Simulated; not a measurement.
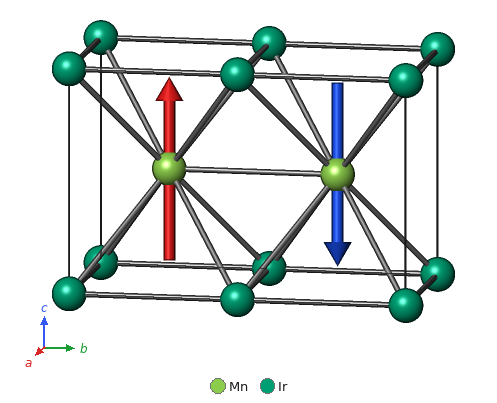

Ball-and-stick drawing of the structure, looking slightly off an axis. The box is the simulation cell; atoms on or close to its faces, edges and corners are drawn wherever they repeat. Arrows are the site magnetic moments above 0.25 μB; longer means larger, and red and blue are up and down (without spin-orbit coupling the axis itself is arbitrary).

This is the state reached for MnIr. Setup: DFT LDA, scalar-relativistic, plane waves, PAW; wavefunction cutoff 420 eV, a 12×6×8 sampling of the Brillouin zone, Gaussian smearing of 0.05 eV, collinear spins.

Describe the spin arrangement.

Antiferromagnetic (within this cell). Site moments: 1 Mn +2.2 μB and 1 Mn −2.2 μB. The net spin moment of the whole cell is 0.0 μB.

Origin of the cell: a structure as deposited in the Crystallography Open Database. Earlier steps of the study may have refined or changed the cell and positions. It was the input of a calculation with the program.

At this level of theory the cell isn't at rest (stretched, at -22 GPa), so its distances can differ from those at equilibrium, the more so the softer the solid, and its magnetic state may change on relaxation.

The LDA single point behind this (4 atoms in its input) took 9.1 min of wall time on 4 threads of Arm Neoverse V1, with a peak memory of 1.7 GiB. Launch command: `dft run input.yaml --threads 4 --pin off --max-ram 9216MiB --backend cpu --events-out ev --progress --plain --runs-dir out`. The host was shared, and the program was a development build.
